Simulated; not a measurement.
# V_C (site 2) (0) in a 108-atom cell of SiC (P6_3mc)

Aim: the structure, spin and electronic states of V_C (site 2) in SiC (P6_3mc) with charge 0. The model is a cell of 108 host atoms with 1 C taken out.

Main program and level: unnamed code; plane-wave PAW DFT, r2SCAN; relaxation and single points of a defect supercell.

### 1. The structure

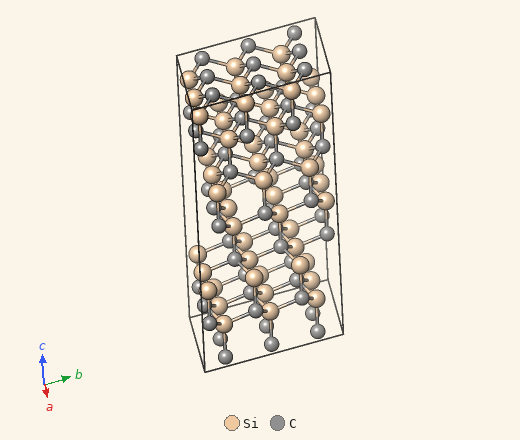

Start, viewed slightly off an axis; silicon light orange, carbon grey. Some periodic images of atoms are drawn too.

The cell holds 107 atoms: 54 Si and 53 C. Its edges and angles: a = 9.236 Å, b = 9.236 Å, c = 15.108 Å, α = 90.0°, β = 90.0°, γ = 120.0°. It derives from SiC (space group P6_3mc). Nearest the centre at fractional (0.667, 0.667, 0.374): Si62 at 1.88 Å, Si98 at 1.88 Å, Si50 at 1.88 Å, Si101 at 1.89 Å, C70 at 3.08 Å, C105 at 3.08 Å, C58 at 3.08 Å, C8 at 3.08 Å.

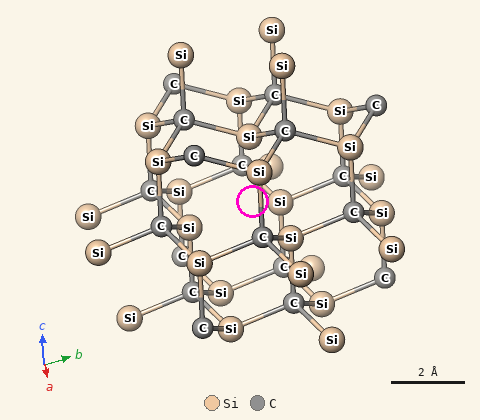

The atoms within 5 Å of the centre. A ring marks the centre wherever it is empty.

Known beforehand: the electronic dielectric constant, (7.09, 7.09, 7.35), and the static one, (10.43, 10.43, 10.95), computed on the host (DFPT, PBEsol, on the r2SCAN cell), and a cell off the functional's own equilibrium shifts the ionic part.

The cell's shortest repeat is 9.2 Å.

### 2. Geometry, r2SCAN

Each atom starts 0.05 Å or so off its site in a random direction: a symmetric start keeps its symmetry, and would miss off-centre moves and Jahn–Teller distortions. Forces are taken at one point at (¼, ¼, ¼).

Input file q0.relax/input.yaml:

```yaml
crystal:
  lattice:
    - [3.07866498, 0.0, 0.0]
    - [-1.53933249, 2.66620208, 0.0]
    - [0.0, 0.0, 15.1078644]
  atoms:
    - { symbol: Si, position: [0.33333333, 0.66666667, 0.8329854] }
    - { symbol: Si, position: [0.66666667, 0.33333333, 0.3329854] }
    - { symbol: Si, position: [0.66666667, 0.33333333, 0.66650102] }
    - { symbol: Si, position: [0.33333333, 0.66666667, 0.16650102] }
    - { symbol: Si, position: [0.0, 0.0, 0.49972248] }
    - { symbol: Si, position: [0.0, 0.0, 0.99972248] }
    - { symbol: C, position: [0.0, 0.0, 0.87436694] }
    - { symbol: C, position: [0.0, 0.0, 0.37436694] }
    - { symbol: C, position: [0.33333333, 0.66666667, 0.70799668] }
    - { symbol: C, position: [0.66666667, 0.33333333, 0.20799668] }
    - { symbol: C, position: [0.66666667, 0.33333333, 0.54152848] }
    - { symbol: C, position: [0.33333333, 0.66666667, 0.04152848] }
  supercell: [3, 3, 1]
  defects: [{ vacancy: 103 }]
basis:
  ecutwfc: 500
  xc_grid: 2
hamiltonian:
  xc: r2scan
  pseudopotentials: { kind: paw, paw: { folder: soft_1 } }
kpoints:
  mp_grid: { grid: [1, 1, 1], shift: [0.25, 0.25, 0.25] }
scf:
  occupations: { method: fixed }
  max_iter: 80
output:
  forces: true
  charged_corrections:
    epsilon: [7.09, 7.09, 7.35]
    static_epsilon: [10.43, 10.43, 10.95]
relax:
  f_tol: 0.02
  max_steps: 80
  random_displacement: { amplitude: 0.05, seed: 7414 }
checkpoint:
  write: "../q0.relax.run"
  compress: false
  write_wavefunctions: true
  write_every: 100000
```

The run is started by

```
> dft run input.yaml --threads 8 --pin off --max-ram 15073MiB --backend cpu --events-out ev --progress --plain --runs-dir out
```

Numbers of over 12 decimals in the logs are rounded to 6 here.

What it wrote:

```text
[... repeated set-up lines and file paths are left out, and long positions are rounded to six places ...]
Engine: dft, aarch64-unknown-linux-gnu
Pseudopotentials: kind: paw
Pseudopotential: Si, paw, valence charge 4, recommended cutoff 500 eV (meta_gga), soft_1/Si.paw
Pseudopotential: C, paw, valence charge 4, recommended cutoff 500 eV (meta_gga), soft_1/C.paw
Functional definition: r2SCAN
  parameter k0 = 0.174
  parameter k1 = 0.065
  parameter a1 = 4.9479
  exchange = r2scan_x(k0 = k0, k1 = k1, a1 = a1)
  correlation = r2scan_c
Crystal: 107 atoms, lattice volume = 1116.095 Å³
Basis set: ecut = 500 eV, 28399 PW (Γ), exchange–correlation on 144×144×240 points (8 copies of the dense FFT grid, shifted against one another)
Bands: 321, of which v1, the nominal top of the filled ones, is band 214 counted from 1 (213 counted from 0)
Symmetry: 1 space group operations
k-points: 1
Non-local potential: Si, projectors of the file, l = 0: 2, l = 1: 2, l = 2: 1
Non-local potential: C, projectors of the file, l = 0: 2, l = 1: 2, l = 2: 1
PAW form: soft (Blöchl's): semilocal exchange-correlation on the pseudo side does not see the compensation charge
PAW frozen core: Si, regenerated for the run's functional (the file was generated under x = pbe(κ = 0.804, μ = 0.219515), c = pbe(β = 0.066725))
PAW frozen core: C, regenerated for the run's functional (the file was generated under x = pbe(κ = 0.804, μ = 0.219515), c = pbe(β = 0.066725))
PAW one-centre angular grid: Si, 302 points (default); XC on 160 Gauss nodes
PAW one-centre angular grid: C, 302 points (default); XC on 219 of its mesh's 2255 points in the sphere
Initial density: superposition of atomic densities (chi_scale 0.1, normalization cell, long waves kept (reshape's long-wave potential 0.14 eV rms))
Initial wavefunctions: pseudopotential atomic-orbital guess
Functional: x = r2scan, c = r2scan; τ floored in thin density (d = 2e-4 eV/Å³)
SCF iter   1: F=—  HF=-47932.534392 eV  |F-HF|=—  |Δ(HF+E_count)|=         —  Δρ=1.31e-1  dr2=2.38e2  dr2_τ=2.70e1  ethr=3.10e-3  ⟨swp⟩=5.0  Hψ=1104  notcnv=0  defer=105
preconditioner: auto → Resta (q_TF=auto, 2.325 Å⁻¹)  ε∞=3.9  [insulator: Δε(μ)=0.163 eV  Ē_g=13.567 eV  n_scr=244 (ndim 8)  ℏωp=23.0 eV  f_vac=0.000  ε∞_Penn≈3.9]
SCF iter   2: F=—  HF=-47873.378243 eV  |F-HF|=—  |Δ(HF+E_count)|=    5.92e1  Δρ=4.81e-2  dr2=2.42e1  dr2_τ=2.73e0  ethr=3.10e-3  ⟨swp⟩=3.0  Hψ=669  notcnv=0  defer=105
SCF iter   3: F=—  HF=-47874.974330 eV  |F-HF|=—  |Δ(HF+E_count)|=    1.60e0  Δρ=1.92e-2  dr2=3.34e0  dr2_τ=8.82e-2  ethr=3.10e-3  ⟨swp⟩=3.0  Hψ=491  notcnv=0  defer=105
SCF iter   4: F=—  HF=-47876.007405 eV  |F-HF|=—  |Δ(HF+E_count)|=    1.03e0  Δρ=1.09e-2  dr2=4.52e0  dr2_τ=4.46e-2  ethr=7.79e-4  ⟨swp⟩=4.0  Hψ=350  notcnv=0  defer=105
SCF iter   5: F=—  HF=-47875.404647 eV  |F-HF|=—  |Δ(HF+E_count)|=   6.03e-1  Δρ=3.08e-3  dr2=2.36e-1  dr2_τ=2.20e-3  ethr=7.79e-4  ⟨swp⟩=3.0  Hψ=334  notcnv=0  defer=105
SCF iter   6: F=—  HF=-47875.400308 eV  |F-HF|=—  |Δ(HF+E_count)|=   4.34e-3  Δρ=2.12e-3  dr2=1.20e-1  dr2_τ=1.55e-3  ethr=5.51e-5  ⟨swp⟩=4.0  Hψ=399  notcnv=0  defer=105
SCF iter   7: F=—  HF=-47875.394688 eV  |F-HF|=—  |Δ(HF+E_count)|=   5.62e-3  Δρ=1.03e-3  dr2=2.91e-2  dr2_τ=1.23e-4  ethr=2.81e-5  ⟨swp⟩=2.0  Hψ=224  notcnv=0  defer=105
SCF iter   8: F=—  HF=-47875.393537 eV  |F-HF|=—  |Δ(HF+E_count)|=   1.15e-3  Δρ=1.65e-4  dr2=4.32e-4  dr2_τ=1.53e-5  ethr=6.81e-6  ⟨swp⟩=2.0  Hψ=224  notcnv=0  defer=105
SCF iter   9: F=—  HF=-47875.393191 eV  |F-HF|=—  |Δ(HF+E_count)|=   3.46e-4  Δρ=6.83e-5  dr2=7.55e-5  dr2_τ=1.48e-6  ethr=1.01e-7  ⟨swp⟩=2.0  Hψ=482  notcnv=0  defer=102
SCF iter  10: F=—  HF=-47875.393197 eV  |F-HF|=—  |Δ(HF+E_count)|=   5.34e-6  Δρ=4.22e-5  dr2=4.26e-5  dr2_τ=3.00e-7  ethr=1.76e-8  ⟨swp⟩=3.0  Hψ=422  notcnv=0  defer=103
SCF iter  11: F=-47875.393194 eV  HF=-47875.393196 eV  |F-HF|=1.77e-6  |Δ(HF+E_count)|=   1.06e-6  Δρ=1.09e-5  dr2=2.85e-6  dr2_τ=5.49e-8  ethr=2.34e-9  ⟨swp⟩=3.0  Hψ=915  notcnv=0
SCF 1 converged in 11 iterations: F = -47875.393194 eV  dr2 = 2.85e-6
  greatest PAW one-centre occupation: 0.670 electrons in one spin orbital (limit 2), on the C atom at site 42 (counted from 0), in its partial waves of l = 0
relax step   1: F+E_penalty+E_count = -47875.39319382 eV  Δ(F+E_penalty+E_count) = +0.000e0 eV  max|allowed force component| = 2.471e0 eV/Å  Δτ_max = 0.0000 Å  (11 SCF iters, dr2 threshold 1.00e-5 eV, accepted)
[... the SCF cycles and remarks between the steps are left out from here to the last step ...]
relax step   2: F+E_penalty+E_count = -47878.25811852 eV  Δ(F+E_penalty+E_count) = -2.865e0 eV  max|allowed force component| = 1.897e0 eV/Å  Δτ_max = 0.1214 Å  (6 SCF iters, dr2 threshold 1.00e-4 eV, accepted)
relax step   3: F+E_penalty+E_count = -47879.24969544 eV  Δ(F+E_penalty+E_count) = -9.916e-1 eV  max|allowed force component| = 4.239e-1 eV/Å  Δτ_max = 0.1354 Å  (6 SCF iters, dr2 threshold 1.00e-4 eV, accepted)
relax step   4: F+E_penalty+E_count = -47879.38711586 eV  Δ(F+E_penalty+E_count) = -1.374e-1 eV  max|allowed force component| = 2.189e-1 eV/Å  Δτ_max = 0.0489 Å  (5 SCF iters, dr2 threshold 1.12e-5 eV, accepted)
relax step   5: F+E_penalty+E_count = -47879.40205002 eV  Δ(F+E_penalty+E_count) = -1.493e-2 eV  max|allowed force component| = 7.435e-2 eV/Å  Δτ_max = 0.0235 Å  (5 SCF iters, dr2 threshold 3.00e-6 eV, accepted)
relax step   6: F+E_penalty+E_count = -47879.40316283 eV  Δ(F+E_penalty+E_count) = -1.113e-3 eV  max|allowed force component| = 1.375e-2 eV/Å  Δτ_max = 0.0052 Å  (4 SCF iters, dr2 threshold 6.38e-7 eV, accepted)
iter 1 solved again at ethr=6.76e-11 eV; its pass at ethr=3.10e-3 eV (dr2=2.89e-7 eV) is discarded
SCF iter   1: F=—  HF=-47879.403163 eV  |F-HF|=—  |Δ(HF+E_count)|=         —  Δρ=5.85e-6  dr2=2.89e-7  dr2_τ=1.72e-8  ethr=6.76e-11  ⟨swp⟩=1.0  Hψ=724  notcnv=0  defer=105
SCF iter   2: F=—  HF=-47879.403163 eV  |F-HF|=—  |Δ(HF+E_count)|=   8.43e-8  Δρ=3.53e-6  dr2=1.05e-7  dr2_τ=2.15e-9  ethr=6.76e-11  ⟨swp⟩=3.0  Hψ=384  notcnv=0  defer=105
SCF iter   3: F=-47879.403163 eV  HF=-47879.403163 eV  |F-HF|=3.20e-10  |Δ(HF+E_count)|=   6.89e-8  Δρ=6.48e-7  dr2=5.06e-9  dr2_τ=1.04e-9  ethr=2.34e-11  ⟨swp⟩=4.0  Hψ=914  notcnv=0
SCF 7 converged in 3 iterations: F = -47879.403163 eV  dr2 = 5.06e-9
relax step   7: F+E_penalty+E_count = -47879.40316289 eV  Δ(F+E_penalty+E_count) = -5.068e-8 eV  max|allowed force component| = 1.375e-2 eV/Å  Δτ_max = 0.0000 Å  (3 SCF iters, accepted)
NSCF: frozen V_eff on 1 k-points
the band table was solved once a step of the walk had ended and its energy, with any forces and stress, was formed, with the checks that follow a solve (1730 applications of the Hamiltonian). They found nothing against the state; [...]
iter 1 solved again at ethr=1.19e-12 eV; its pass at ethr=3.10e-3 eV (dr2=5.09e-9 eV) is discarded
SCF iter   1: F=—  HF=-47879.403163 eV  |F-HF|=—  |Δ(HF+E_count)|=         —  Δρ=6.49e-7  dr2=5.07e-9  dr2_τ=1.04e-9  ethr=1.19e-12  ⟨swp⟩=3.0  Hψ=1190  notcnv=0
SCF iter   2: F=-47879.403163 eV  HF=-47879.403163 eV  |F-HF|=8.44e-10  |Δ(HF+E_count)|=  9.09e-10  Δρ=3.54e-7  dr2=1.34e-9  dr2_τ=4.61e-11  ethr=1.19e-12  ⟨swp⟩=3.0  Hψ=661  notcnv=0
SCF 8 converged in 2 iterations: F = -47879.403163 eV  dr2 = 1.34e-9
NSCF: frozen V_eff on 1 k-points
the band table was solved once a step of the walk had ended and its energy, with any forces and stress, was formed, with the checks that follow a solve (1034 applications of the Hamiltonian). They found nothing against the state; [...]
SCF converged after 2 iterations
Free energy (F): -47879.403163 eV
Harris-Foulkes:  -47879.403163 eV  (|F-HF|=8.44e-10)
Internal energy: -47879.403163 eV  (E = F + TS)
E sigma→0 (E₀):  -47879.403163 eV
Fermi energy:    10.316031 eV
--- Per-component energies (eV) ---
  E_band       = 1335.301252
  E_kinetic    = 7107.567431
  E_local      = -5174.319409  (includes V_loc(G=0)·N_el)
  E_nonlocal   = 2356.149652
  E_hartree    = 1769.934944
  E_xc         = -5425.772069
  E_vxc        = -6290.758508  (∫ρ·V_xc dr)
  E_paw        = -33371.617747  (= ΣΔE_a)
  E_vpaw       = -495.689823  (= ΣTr[D̂ρ^β])
  E_aug_tail   = 0.000808  (compensation charges beyond the density's cutoff)
  E_vtau       = 292.481361  (kinetic-family band-sum trace: ∫τ·v_τ [+ j·A + Jᵃ·Aᵃ] dr)
  E_ewald      = -15135.906370
  E_core_change = -5.440403  (= ΣΔE_core)
  E_smearing   = -0.000000  (= −TS)
  E_closure    = 0.000000  (closes the sum)
  Σ components = -47879.403163   (vs F -47879.403163, Δ=0.00e0)
--- Forces (eV/Å), atoms counted from 1 ---
  atom   1  Si     0.00344741     0.00165803    -0.00258023
  atom   2  Si     0.00992618     0.00552941    -0.00157423
  [... 5 atoms left out ...]
  atom   8  C      0.00246659     0.00254945     0.00273884
  [... 41 atoms left out ...]
  atom  50  Si    -0.00121035     0.00051890     0.00280064
  [... 7 atoms left out ...]
  atom  58  C      0.00058213     0.00386656    -0.00560312
  [... 3 atoms left out ...]
  atom  62  Si     0.00814380     0.01181132    -0.01050307
  [... 5 atoms left out ...]
  atom  68  C     -0.00765072    -0.00424061     0.00640524
  [... 1 atom left out ...]
  atom  70  C      0.00112829    -0.00465579    -0.00275677
  [... 9 atoms left out ...]
  atom  80  C     -0.00340681    -0.00386879     0.00450360
  [... 17 atoms left out ...]
  atom  98  Si     0.00328533     0.00707277    -0.00496695
  [... 2 atoms left out ...]
  atom 101  Si     0.00384407    -0.00887692     0.01348502
  [... 3 atoms left out ...]
  atom 105  C      0.00197372     0.00181735    -0.00043744
  [... 2 atoms left out ...]
  max |Σ_I F_I| component: 2.84e-2 eV/Å
--- Band table (eV) ---
  k-point 0: bands = ["-6.4786", "-6.2137", "-6.0022", "-5.9597", [... 313 left out ...] "17.9937", "18.0028", "18.0364", "18.0495"]
--- Relaxed structure (7 steps of the walk, 7 accepted, 0 SCFs on fresh bases) ---
  F+E_penalty+E_count = -47879.40316289 eV   max|allowed force component| = 1.375e-2 eV/Å
  atoms:
    - { symbol: Si, position: [0.110987, 0.220821, 0.832681] }
    - { symbol: Si, position: [0.222693, 0.113101, 0.333123] }
    [... 5 atoms left out ...]
    - { symbol: C, position: [0.003362, 0.009574, 0.373788] }
    [... 41 atoms left out ...]
    - { symbol: Si, position: [0.555349, 0.449037, 0.346718] }
    [... 7 atoms left out ...]
    - { symbol: C, position: [0.560471, 0.455658, 0.215655] }
    [... 3 atoms left out ...]
    - { symbol: Si, position: [0.579941, 0.793410, 0.328474] }
    [... 5 atoms left out ...]
    - { symbol: C, position: [0.344431, 0.671009, 0.372638] }
    [... 1 atom left out ...]
    - { symbol: C, position: [0.559115, 0.784473, 0.205119] }
    [... 9 atoms left out ...]
    - { symbol: C, position: [0.671193, 0.008775, 0.374386] }
    [... 17 atoms left out ...]
    - { symbol: Si, position: [0.881107, 0.794622, 0.327491] }
    [... 2 atoms left out ...]
    - { symbol: Si, position: [0.650422, 0.639987, 0.495107] }
    [... 3 atoms left out ...]
    - { symbol: C, position: [0.892819, 0.785045, 0.204292] }
    [... 2 atoms left out ...]
```

Wall time 3.7 min (8 threads of Arm Neoverse N1, shared host); peak memory 3 GiB.

Relaxation path:

| step | energy less that of the first step (eV) | largest force component (eV/Å) |
| --- | --- | --- |
| 1 | 0.0000 | 2.4711 |
| 2 | -2.8649 | 1.8965 |
| 3 | -3.8565 | 0.4239 |
| 4 | -3.9939 | 0.2189 |
| 5 | -4.0089 | 0.0744 |
| 6 | -4.0100 | 0.0138 |
| 7 | -4.0100 | 0.0137 |

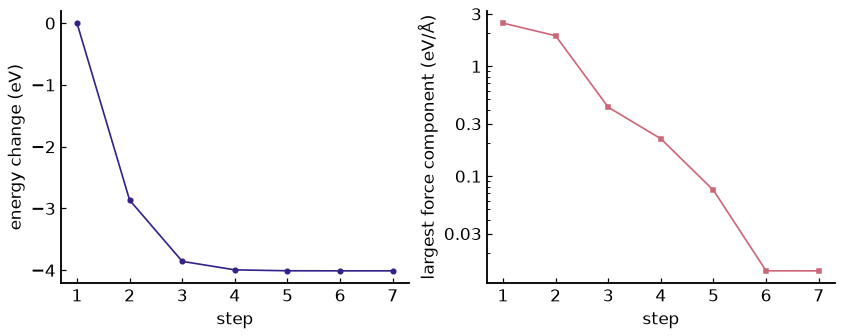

Energy and largest force along the relaxation.

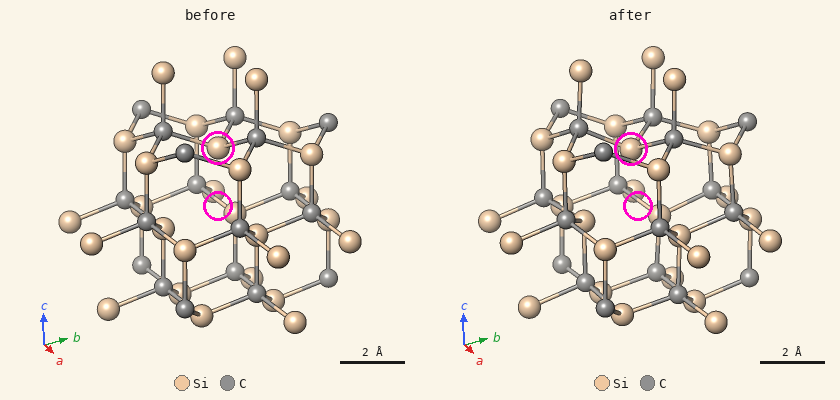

Before and after: the atoms that start within 5 Å of the centre. Si101, which moves most, is ringed if it is among them. A ring with no atom in it marks the empty centre.

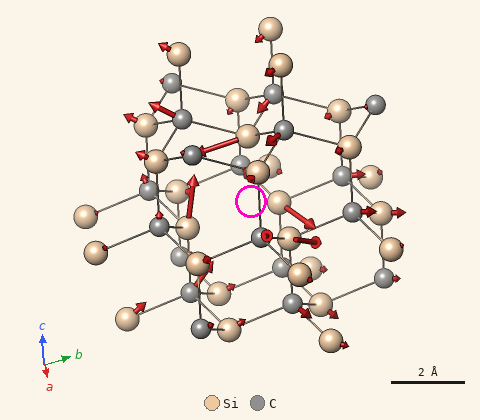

Displacements in the relaxation from the typed sites near the centre, exaggerated, the mean shift taken out; the longest in the cell stands for 0.22 Å. A ring marks the centre wherever it is empty.

The atoms that moved most (Å, from the sites as typed, ahead of the random displacement, the mean shift of all atoms taken out):

| atom | dx | dy | dz | length |
| --- | --- | --- | --- | --- |
| Si101 | -0.024 | -0.212 | -0.067 | 0.224 |
| Si98 | -0.147 | 0.136 | -0.080 | 0.216 |
| Si50 | -0.021 | 0.038 | 0.210 | 0.215 |
| Si62 | 0.155 | 0.127 | -0.066 | 0.211 |
| C58 | -0.004 | 0.091 | 0.118 | 0.149 |
| C59 | -0.007 | -0.123 | 0.074 | 0.144 |
| C106 | -0.049 | -0.063 | -0.070 | 0.106 |
| C32 | -0.094 | 0.039 | -0.025 | 0.105 |

The largest force component ends at 0.0137 eV/Å, within the tolerance of 0.02 eV/Å. The energy fell by 4.01 eV, counted from the randomly displaced start.

The atoms nearest to the centre after the run:

| atom | distance (Å) |
| --- | --- |
| Si50 | 1.790 |
| Si101 | 1.837 |
| Si62 | 1.852 |
| Si98 | 1.866 |
| C58 | 2.932 |
| C32 | 2.982 |
| C106 | 2.985 |
| C68 | 2.997 |
| C71 | 3.012 |

[end of part 1 of 2]

[Logs are printed without paths, hosts, clocks, repeated set-up lines and the standing remarks that a program may print on its own settings, such as how far it seeks lower states.]

[Hosts, paths, dates, database ids (printed as entryN), source tags and the programs' standing remarks are cut or masked in the printed files.]

[A defect's name tells the site on which it was built; relaxed atoms can leave that site.]

[For some hosts the program warned that the k-mesh of the response run may be too coarse for force constants and the static dielectric constant; such warnings are not shown here.]
